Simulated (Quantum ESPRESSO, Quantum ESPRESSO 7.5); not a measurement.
# Al(110): thickness series by an ASE script

Aim: how the work function and the surface energy of Al(110) settle with the number of layers.

Program: Quantum ESPRESSO 7.5. Level of theory: plane-wave DFT, PBE, GBRV ultrasoft pseudopotentials. Results are calculated unless marked as measured.

### Step 1. The structure

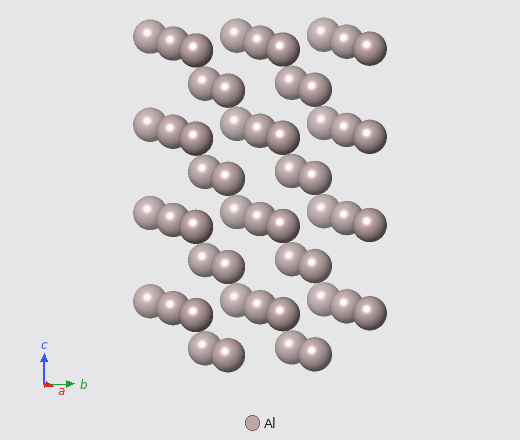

Start, viewed from the side, with the c axis up; aluminium light grey. 2×2×1 cells are drawn. Some periodic images of atoms are drawn too.

The cell holds 8 atoms: 8 Al. Cell: a = 4.050 Å, b = 2.864 Å, c = 25.023 Å, α = 90.0°, β = 90.0°, γ = 90.0°. It derives from Al. Vacuum lies along c.

As a file:

```
CELL_PARAMETERS angstrom
4.05000 0.00000 0.00000
0.00000 2.86378 0.00000
0.00000 0.00000 25.02324
ATOMIC_POSITIONS crystal
Al 0.50000 0.50000 0.29972
Al 0.00000 0.00000 0.35694
Al 0.50000 0.50000 0.41417
Al 0.00000 0.00000 0.47139
Al 0.50000 0.50000 0.52861
Al 0.00000 0.00000 0.58583
Al 0.50000 0.50000 0.64306
Al 0.00000 0.00000 0.70028
```

### Step 2. The script

ASE writes the inputs, starts pw.x and reads the results. Under ESM bc1 the zero of energy of a symmetric slab is the vacuum, so the work function is minus the Fermi level.

Input file run.py:

```python
import json
import numpy as np
from ase.build import fcc110
from ase.calculators.espresso import Espresso, EspressoProfile

profile = EspressoProfile(command='mpirun -n 2 pw.x -nk 2', pseudo_dir='../pseudo')
pseudopotentials = {'Al': 'al_pbe_v1.uspp.F.UPF'}
system = {'ecutwfc': 40, 'ecutrho': 200, 'occupations': 'smearing', 'smearing': 'mv', 'degauss': 0.02}


def calculator(name, kpts, **extra):
    data = dict(control=dict(tprnfor=True, verbosity='high', disk_io='none'),
                system=system | extra,
                electrons=dict(conv_thr=1e-07, mixing_beta=0.4, mixing_mode='local-TF',
                               electron_maxstep=100))
    return Espresso(profile=profile, directory=name, pseudopotentials=pseudopotentials, kpts=kpts, input_data=data)


def centre(atoms):
    z = atoms.positions[:, 2]
    atoms.positions[:, 2] -= (z.max() + z.min()) / 2  # ESM wants the slab about z = 0
    return atoms


rows = []
for n in [3, 4, 5, 6, 7, 8]:
    slab = centre(fcc110('Al', size=(1, 1, n), a=4.05, vacuum=7.5, periodic=True))
    slab.set_initial_magnetic_moments([0.0] * n)
    slab.calc = calculator(f'n{n}', (8, 10, 1), assume_isolated='esm', esm_bc='bc1')
    energy = slab.get_potential_energy()
    work = -slab.calc.get_fermi_level()
    force = slab.get_forces()[-1, 2]
    rows.append([n, energy, work, force])
    print(f'{n} layers: E = {energy:.5f} eV, work function {work:.3f} eV, force on the top atom {force:+.3f} eV/A')

n, energy = np.array(rows)[:, :2].T
slope, offset = np.polyfit(n[1:], energy[1:], 1)
area = np.linalg.norm(np.cross(*slab.cell[:2]))
gamma = offset / (2 * area) * 16.0218
print(f'bulk energy from the slope {slope:.5f} eV an atom; unrelaxed surface energy {gamma:.3f} J/m^2')
json.dump(dict(rows=rows, slope=slope, gamma=gamma), open('result.json', 'w'))
```

The run is started by

```bash
> OMP_NUM_THREADS=1 python run.py
```

What it wrote:

```text
3 layers: E = -272.37977 eV, work function 4.263 eV, force on the top atom -0.047 eV/A
4 layers: E = -363.73344 eV, work function 4.066 eV, force on the top atom -0.236 eV/A
5 layers: E = -454.90274 eV, work function 3.971 eV, force on the top atom -0.223 eV/A
6 layers: E = -546.05715 eV, work function 3.966 eV, force on the top atom -0.207 eV/A
7 layers: E = -637.33771 eV, work function 4.041 eV, force on the top atom -0.290 eV/A
8 layers: E = -728.68102 eV, work function 4.142 eV, force on the top atom -0.181 eV/A
bulk energy from the slope -91.23301 eV an atom; unrelaxed surface energy 0.867 J/m^2
```

The job ended after 14 min (2 MPI ranks of Arm Neoverse N1, shared host; peak memory 0.38 GiB; 28 min of CPU time).

The input that ASE wrote for the first run, and its log:

```
&CONTROL
   verbosity        = 'high'
   tprnfor          = .true.
   disk_io          = 'none'
   pseudo_dir       = '../pseudo'
/
&SYSTEM
   ecutwfc          = 40
   ecutrho          = 200
   occupations      = 'smearing'
   degauss          = 0.02
   smearing         = 'mv'
   assume_isolated  = 'esm'
   esm_bc           = 'bc1'
   ntyp             = 1
   nat              = 3
   ibrav            = 0
/
&ELECTRONS
   electron_maxstep = 100
   conv_thr         = 1e-07
   mixing_mode      = 'local-TF'
   mixing_beta      = 0.4
/
&IONS
/
&CELL
/
&FCP
/
&RISM
/
ATOMIC_SPECIES
Al 26.9815385 al_pbe_v1.uspp.F.UPF

K_POINTS automatic
8 10 1  0 0 0

CELL_PARAMETERS angstrom
4.05000000000000 0.00000000000000 0.00000000000000
0.00000000000000 2.86378246380552 0.00000000000000
0.00000000000000 0.00000000000000 17.86378246380551

ATOMIC_POSITIONS angstrom
Al 0.0000000000 0.0000000000 -1.4318912319  
Al 2.0250000000 1.4318912319 0.0000000000  
Al 0.0000000000 0.0000000000 1.4318912319
```

```text
Program PWSCF v.7.5 starts
[citation notice left out]

     Parallel version (MPI & OpenMP), running on       2 processor cores
     Number of MPI processes:                 2
     Threads/MPI process:                     1

     MPI processes distributed on     1 nodes
[... 1 line left out ...]

Warning: card &CELL ignored
Warning: card &FCP ignored
Warning: card &RISM ignored

     Current dimensions of program PWSCF are:
     Max number of different atomic species (ntypx) = 10
     Max number of k-points (npk) =  40000
     Max angular momentum in pseudopotentials (lmaxx) =  4
     Message from routine setup:
     using ibrav=0 with symmetry is DISCOURAGED, use correct ibrav instead

     K-points division:     npool     =       2
     Subspace diagonalization in iterative solution of the eigenvalue problem:
     a serial algorithm will be used

     G-vector sticks info
     --------------------
     sticks:   dense  smooth     PW     G-vecs:    dense   smooth      PW
     Sum         655     523    165                66705    47745    8227

     Using Slab Decomposition

     bravais-lattice index     =            0
     lattice parameter (alat)  =       7.6534  a.u.
     unit-cell volume          =    1398.1864 (a.u.)^3
     number of atoms/cell      =            3
     number of atomic types    =            1
     number of electrons       =         9.00
     number of Kohn-Sham states=            9
     kinetic-energy cutoff     =      40.0000  Ry
     charge density cutoff     =     200.0000  Ry
     scf convergence threshold =      1.0E-07
     mixing beta               =       0.4000
     number of iterations used =            8  local-TF  mixing
     Exchange-correlation= SLA  PW   PBE  PBE
                           (   1   4   3   4   0   0   0)

     Effective Screening Medium Method
     =================================
     Boundary Conditions: Vacuum-Slab-Vacuum
     total charge in unit cell        =   0.0000
     grid points for fit at edges     =        4

[... 10 lines left out ...]
     PseudoPot. # 1 for Al read from file:
     ../pseudo/al_pbe_v1.uspp.F.UPF
     Pseudo is Ultrasoft + core correction, Zval =  3.0
     Generated by new atomic code, or converted to UPF format
     Using radial grid of  893 points,  3 beta functions with:
                l(1) =   0
                l(2) =   1
                l(3) =   2
     Q(r) pseudized with  8 coefficients,  rinner =    0.900   0.900   0.900
                                                       0.900   0.900

     atomic species   valence    mass     pseudopotential
     Al                3.00    26.98154     Al( 1.00)

      8 Sym. Ops., with inversion, found

                                    s                        frac. trans.

      isym =  1     identity

 cryst.   s( 1) = (     1          0          0      )
                  (     0          1          0      )
[... 501 lines left out ...]
------------------
[... 1 line left out ...]

     negative rho (up, down):  1.801E-04 0.000E+00

[... 1 line left out ...]

     End of self-consistent calculation

          k = 0.0000 0.0000 0.0000 (  6039 PWs)   bands (ev):

   -13.7846 -10.1945  -6.4844  -5.6866  -3.9925  -3.1394  -2.1070  -0.5567
    -0.3866

     occupation numbers
     1.0000   1.0000   1.0000   1.0000   0.0300   0.0000   0.0000   0.0000
     0.0000

[... 174 lines left out ...]

     the Fermi energy is    -4.2633 ev

!    total energy              =     -20.01954579 Ry
     estimated scf accuracy    <       0.00000001 Ry
     smearing contrib. (-TS)   =       0.00001074 Ry
     internal energy E=F+TS    =     -20.01955653 Ry

     The total energy is F=E-TS. E is the sum of the following terms:
     one-electron contribution =      78.03390060 Ry
     hartree contribution      =     -38.52016064 Ry
     xc contribution           =     -12.54361425 Ry
     ewald contribution        =     -46.98968224 Ry

     convergence has been achieved in  21 iterations

     negative rho (up, down):  1.801E-04 0.000E+00

     Forces acting on atoms (cartesian axes, Ry/au):

     atom    1 type  1   force =     0.00000000    0.00000000    0.00183346
     atom    2 type  1   force =     0.00000000    0.00000000    0.00000000
     atom    3 type  1   force =     0.00000000    0.00000000   -0.00183346
     The non-local contrib.  to forces
     atom    1 type  1   force =     0.00000000    0.00000000   -0.02600594
     atom    2 type  1   force =     0.00000000    0.00000000    0.00000000
     atom    3 type  1   force =     0.00000000    0.00000000    0.02600594
     The ionic contribution  to forces
     atom    1 type  1   force =    -0.00000000   -0.00000000   -4.96331314
     atom    2 type  1   force =     0.00000000    0.00000000   -0.00000000
     atom    3 type  1   force =    -0.00000000   -0.00000000    4.96331314
     The local contribution  to forces
     atom    1 type  1   force =     0.00000000    0.00000000    4.98936100
     atom    2 type  1   force =    -0.00000000   -0.00000000    0.00000068
     atom    3 type  1   force =     0.00000000   -0.00000000   -4.98935963
     The core correction contribution to forces
     atom    1 type  1   force =     0.00000000    0.00000000    0.00187319
     atom    2 type  1   force =    -0.00000000   -0.00000000    0.00000000
     atom    3 type  1   force =     0.00000000    0.00000000   -0.00187319
     The Hubbard contrib.    to forces
     atom    1 type  1   force =     0.00000000    0.00000000    0.00000000
     atom    2 type  1   force =     0.00000000    0.00000000    0.00000000
     atom    3 type  1   force =     0.00000000    0.00000000    0.00000000
     The SCF correction term to forces
     atom    1 type  1   force =    -0.00000000    0.00000000   -0.00008096
     atom    2 type  1   force =    -0.00000000    0.00000000   -0.00000000
     atom    3 type  1   force =     0.00000000    0.00000000    0.00008096

     Total force =     0.002593     Total SCF correction =     0.000114
     Message from routine punch:
     Nothing written, as per user request (disk_io='none')

[... 1 line left out ...]

[... 1 line left out ...]

[... 1 line left out ...]

[... 3 lines left out ...]

[... 1 line left out ...]

[... 2 lines left out ...]

[... 1 line left out ...]

[... 1 line left out ...]

=------------------------------------------------------------------------------=
   JOB DONE.
=------------------------------------------------------------------------------=
```

This step gave:

| Item | Value |
| --- | --- |
| surface energy | 0.8673 J/m² |
| work function of the thickest slab | 4.142 eV |

Work function against layers:

| layers | work function (eV) |
| --- | --- |
| 3.00 | 4.26 |
| 4.00 | 4.07 |
| 5.00 | 3.97 |
| 6.00 | 3.97 |
| 7.00 | 4.04 |
| 8.00 | 4.14 |

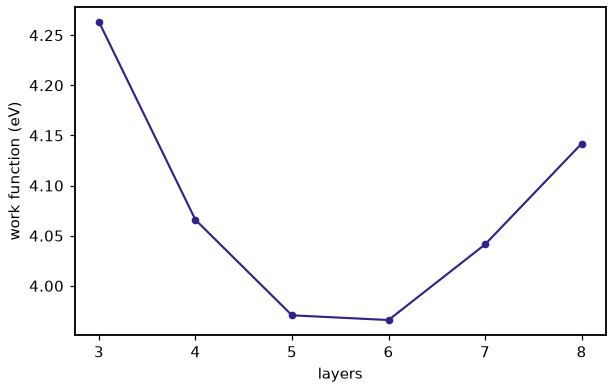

Work function, plotted against layers.

Force on the top atom along the normal against layers:

| layers | force on the top atom along the normal (eV/Å) |
| --- | --- |
| 3.00 | -0.0471 |
| 4.00 | -0.236 |
| 5.00 | -0.223 |
| 6.00 | -0.207 |
| 7.00 | -0.290 |
| 8.00 | -0.181 |

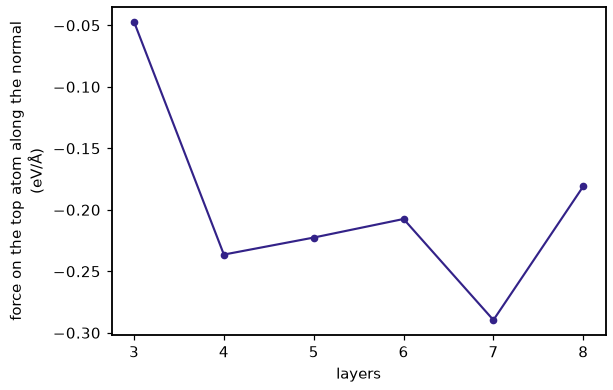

Force on the top atom along the normal, plotted against layers.

Table of energy less the bulk line's slope by layers:

| layers | energy less the bulk line's slope (meV) |
| --- | --- |
| 3.00 | 1319 |
| 4.00 | 1199 |
| 5.00 | 1262 |
| 6.00 | 1341 |
| 7.00 | 1293 |
| 8.00 | 1183 |

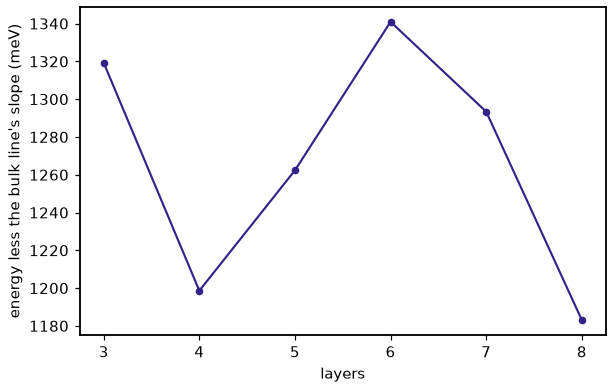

Energy less the bulk line's slope against layers.

### Step 3. The script: LDA, GBRV ultrasoft

Level of this step: plane-wave DFT, LDA, GBRV ultrasoft pseudopotentials (Quantum ESPRESSO 7.5).

run.py, as its differences from the input of step 2:

```diff
@@ -6,3 +6,3 @@
 profile = EspressoProfile(command='mpirun -n 2 pw.x -nk 2', pseudo_dir='../pseudo')
-pseudopotentials = {'Al': 'al_pbe_v1.uspp.F.UPF'}
+pseudopotentials = {'Al': 'al_lda_v1.uspp.F.UPF'}
 system = {'ecutwfc': 40, 'ecutrho': 200, 'occupations': 'smearing', 'smearing': 'mv', 'degauss': 0.02}
```

The run is started by

```bash
> OMP_NUM_THREADS=1 python run.py
```

What it wrote:

```text
3 layers: E = -269.49900 eV, work function 4.426 eV, force on the top atom -0.222 eV/A
4 layers: E = -359.97921 eV, work function 4.242 eV, force on the top atom -0.413 eV/A
5 layers: E = -450.27672 eV, work function 4.143 eV, force on the top atom -0.400 eV/A
6 layers: E = -540.56672 eV, work function 4.139 eV, force on the top atom -0.374 eV/A
7 layers: E = -630.97042 eV, work function 4.211 eV, force on the top atom -0.461 eV/A
8 layers: E = -721.44166 eV, work function 4.305 eV, force on the top atom -0.359 eV/A
bulk energy from the slope -90.36186 eV an atom; unrelaxed surface energy 1.053 J/m^2
```

The job ended after 14 min (2 MPI ranks; peak memory 0.35 GiB; 27 min of CPU time).

Numbers from this step:

| Property | Result |
| --- | --- |
| surface energy | 1.053 J/m² |
| work function of the thickest slab | 4.305 eV |

The work function by layers:

| layers | work function (eV) |
| --- | --- |
| 3.00 | 4.43 |
| 4.00 | 4.24 |
| 5.00 | 4.14 |
| 6.00 | 4.14 |
| 7.00 | 4.21 |
| 8.00 | 4.30 |

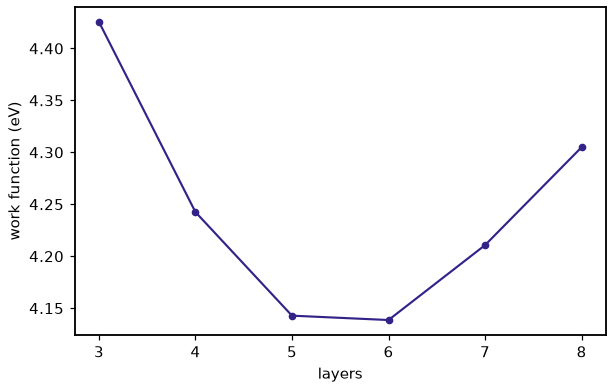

Work function against layers.

The force on the top atom along the normal by layers:

| layers | force on the top atom along the normal (eV/Å) |
| --- | --- |
| 3.00 | -0.222 |
| 4.00 | -0.413 |
| 5.00 | -0.400 |
| 6.00 | -0.374 |
| 7.00 | -0.461 |
| 8.00 | -0.359 |

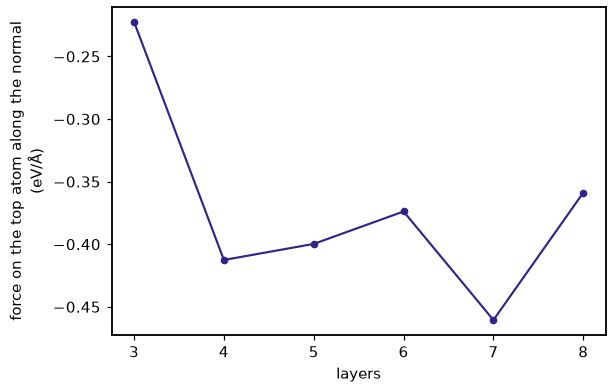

Force on the top atom along the normal against layers.

The energy less the bulk line's slope by layers:

| layers | energy less the bulk line's slope (meV) |
| --- | --- |
| 3.00 | 1587 |
| 4.00 | 1468 |
| 5.00 | 1533 |
| 6.00 | 1604 |
| 7.00 | 1563 |
| 8.00 | 1453 |

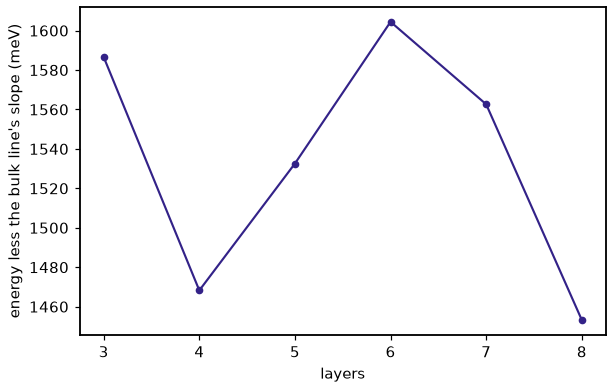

Energy less the bulk line's slope against layers.

### Step 4. By hand

γ = (E_N − N e_bulk)/(2A). The excess of the thickest slab is 1.183 eV and A = 11.598 Å²: 1.183/(2 × 11.598) × 16.02 = 0.82 J/m² (1 eV/Å² = 16.02 J/m²); the fit's intercept gives 0.87.

### Step 5. Results

| Quantity | Value |
| --- | --- |
| work function of the thickest slab, PBE, GBRV ultrasoft | 4.14 eV |
| unrelaxed surface energy, PBE, GBRV ultrasoft | 0.87 J/m² |
| work function of the thickest slab, LDA, GBRV ultrasoft | 4.30 eV |
| unrelaxed surface energy, LDA, GBRV ultrasoft | 1.05 J/m² |

**Reading.** The thickest slab gives a work function of 4.14 eV and the series an unrelaxed surface energy of 0.87 J/m² (PBE, GBRV ultrasoft). The work function swings by 0.30 eV over 3 to 8 layers and by 0.10 eV over the last step; confined states crossing the Fermi level and the finite mesh both contribute. So 8 layers don't yet hold the work function to 0.05 eV on this mesh. The force on the top atom of the thickest slab points inwards (0.18 eV/Å). Experiment, extrapolated from the liquid and averaged over faces, gives a surface energy of 1.14 J/m² (arxiv:0801.1077, 2008); the value here lies under it, as is usual for gradient-corrected functionals. The slabs are cut from the bulk at the tabulated lattice constant and not relaxed; the surface energy comes from a straight line through the energies of all but the thinnest slab.

[Logs are printed without paths, hosts, clocks, repeated set-up lines and the standing remarks that a program may print on its own settings, such as how far it seeks lower states.]

[Hosts, paths, dates, database ids (printed as entryN), source tags and the programs' standing remarks are cut or masked in the printed files.]

[Maps of the electrostatic potential energy from the unnamed code leave out the sawtooth potential of an applied field or a dipole correction, so their vacuum need not be flat; planar profiles and work functions include it.]
